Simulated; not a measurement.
# Heat capacity of LaSe from its phonons

LaSe in the cubic space group Fm3̄m, with a = 6.019 Å. The phonons behind the curve were computed with PBEsol by linear response on a 4 × 4 × 4 mesh of wavevectors (a plane-wave cutoff of 420 eV and 12 × 12 × 12 k-points), at the computed lattice constants.

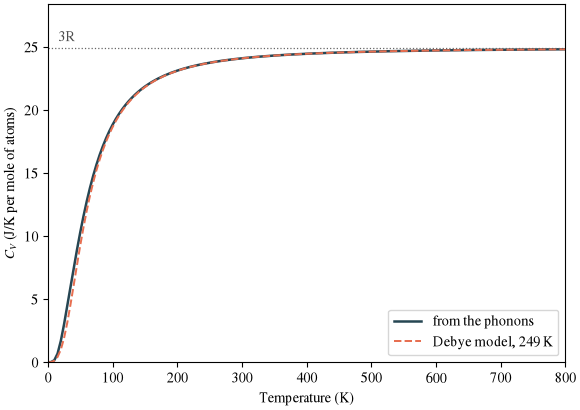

At 300 K the heat capacity is 24.1 J/K per mole of atoms, 97 % of the classical 3R = 24.9. It passes half of the classical value at 59 K. The highest phonon frequency is 188 cm⁻¹, which corresponds to 270 K: far below that temperature the stiffest modes are hardly excited. The dashed line is a Debye model with 249 K, taken from the second moment of the spectrum. It departs most near 35 K, where it is 1.4 J/K lower than the sum over the computed modes. All of this is harmonic, at constant volume.

Cost of the run (DFPT phonons, PBEsol, LaSe, 2 atoms, k-mesh 12×12×12, cutoff 420 eV, q-mesh 4×4×4): 5.9 min of wall time on 4 threads of Arm Neoverse V2, shared host.
